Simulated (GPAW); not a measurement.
# B K edge of BAs (F-43m): cell size and cost

How large a supercell does the B K edge of BAs (F-43m) need, and what does it cost? The absorber has 4 As at 2.07 Å (tetrahedral, site symmetry -43m).

The runs were made apart and are set side by side; the one with the holes farthest apart serves as the reference. All curves get a further Gaussian of 1.5 eV full width, so that line shapes and meshes matter less.

### 1. Cost and result by level

| run | hole distance (Å) | k mesh | core time | raw zero (eV) | zero less the added terms (eV) | r.m.s. from the reference after the best shift (%) |
| --- | --- | --- | --- | --- | --- | --- |
| GPAW PBE, 12 atoms | 5.9 | 5×4×5 | 6.8 min | 194.7 | 189.1 | 14 |
| GPAW PBE, 16 atoms | 6.8 | 4×4×4 | 2.1 min | 194.2 | 188.6 | - |

Times are from shared hosts. The zero: total-energy differences plus the lowest empty eigenvalue of the charged cell, less 5.6 eV, the free-atom term for the hole's spin; uncertain by a few eV.

```tsv
E (eV)	GPAW PBE, 12 atoms	GPAW PBE, 16 atoms
-2.0	0.00	0.00
-0.5	0.20	0.20
1.0	1.61	1.38
2.5	2.07	1.73
4.0	1.85	2.28
5.5	1.33	1.24
7.0	1.11	1.15
8.5	0.97	1.10
10.0	1.00	0.94
11.5	0.61	0.73
13.0	0.56	0.51
14.5	0.68	0.69
16.0	0.47	0.52
17.5	0.34	0.35
19.0	0.45	0.44
20.5	0.63	0.59
22.0	0.71	0.69
23.5	0.68	0.66
25.0	0.62	0.61
26.5	0.60	0.64
28.0	0.58	0.63
```

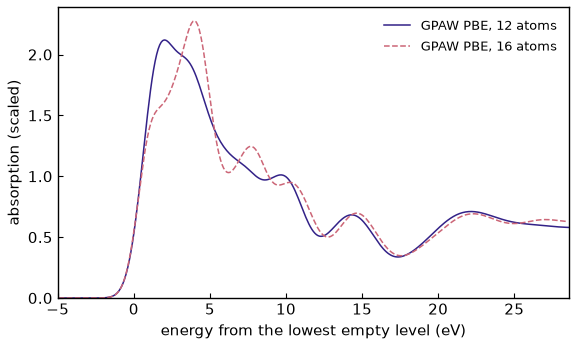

The spectra after the common broadening.

### 2. Reading

The smallest cell differs from the reference by 14 % r.m.s. after a shift of 0.2 eV, so it gives the main features but not their heights. Its highest intensity below 16 eV lies at 2.0 eV against 4.0 eV. Whether the reference itself is converged wasn't tested.

 Lifetime broadening is put in by hand, and intensities beyond about 20 eV depend on it. Meshes are coarse enough for small ripples in BAs (F-43m) and BAs (F-43m). Some cells keep the holes under 6.5 Å apart, so shapes are probably not fully converged. The structures are entries of the Crystallography Open Database, used as given.

Wall times in the study that this comes from, which may hold more runs than are used here (GPAW, PBE, BAs, cutoff 500 eV), on shared hosts:

| run | atoms | k-mesh | spectrum's k-mesh | empty bands | core hole | hardware | wall time |
| --- | --- | --- | --- | --- | --- | --- | --- |
| SCF | 2 | 9×9×9 | – | – | – | 4 MPI ranks of AMD EPYC 9R14 (Zen 4) | 3.8 s |
| SCF | 16 | 3×3×3 | – | – | – | 4 MPI ranks of AMD EPYC 9R14 (Zen 4) | 11 s |
| core-level spectrum | 16 | 3×3×3 | 4×4×4 | 132 | FCH | 4 MPI ranks of AMD EPYC 9R14 (Zen 4) | 31 s |
| SCF | 2 | 9×9×9 | – | – | – | 4 MPI ranks of Arm Neoverse V2 | 2.9 s |
| SCF | 12 | 4×3×4 | – | – | – | 4 MPI ranks of Arm Neoverse V2 | 17 s |
| core-level spectrum | 12 | 4×3×4 | 5×4×5 | 100 | FCH | 4 MPI ranks of Arm Neoverse V2 | 1.7 min |

[Logs are printed without paths, hosts, clocks, repeated set-up lines and the standing remarks that a program may print on its own settings, such as how far it seeks lower states.]

[Hosts, paths, dates, database ids (printed as entryN), source tags and the programs' standing remarks are cut or masked in the printed files.]
